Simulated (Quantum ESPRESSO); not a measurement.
# Neighbours in Sb, shell by shell

Antimony (Sb) (space group R3̄m, No. 166); a = 4.317 Å and c = 11.045 Å. The picture shows the structure after relaxing cell and atoms with PBEsol in Quantum ESPRESSO.

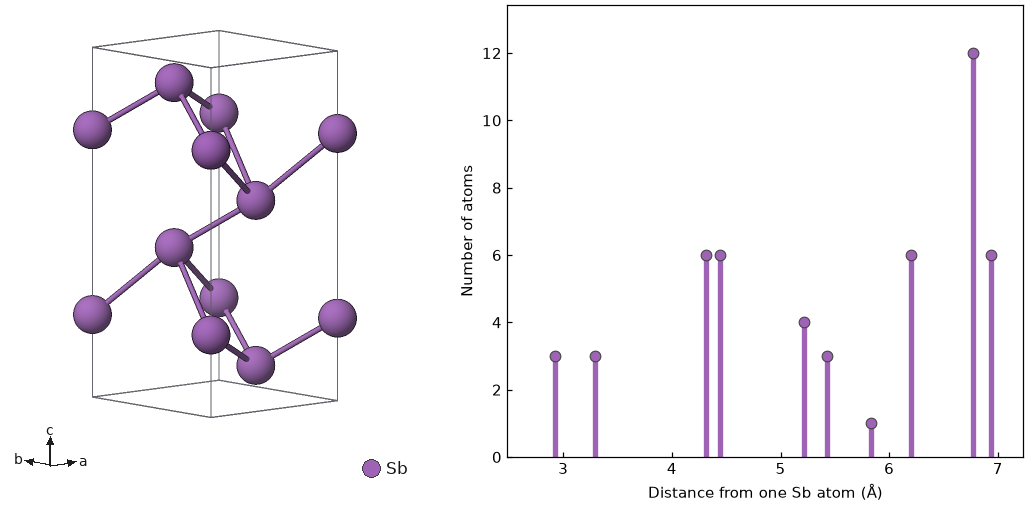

Counting outward from one Sb, the atoms come in shells: 3 Sb at 2.92 Å, 3 Sb at 3.29 Å, 6 Sb at 4.32 Å and 6 Sb at 4.45 Å. A pair distribution function has its peaks at these distances, each broadened by the atoms' motion.

| distance (Å) | element | atoms |
| --- | --- | --- |
| 2.924 | Sb | 3 |
| 3.293 | Sb | 3 |
| 4.317 | Sb | 6 |
| 4.446 | Sb | 6 |
| 5.213 | Sb | 4 |
| 5.430 | Sb | 3 |
| 5.834 | Sb | 1 |
| 6.197 | Sb | 6 |
| 6.768 | Sb | 12 |
| 6.937 | Sb | 6 |

Cost of the run (Quantum ESPRESSO's pw.x, cell relaxation, PBEsol, Sb, 2 atoms, k-mesh 12×12×12, cutoff 612.3 eV): 2.1 min of wall time on 8 MPI ranks of AMD EPYC 7B13 (Zen 3), shared host.

[This study's Quantum ESPRESSO runs used version 7.5.]
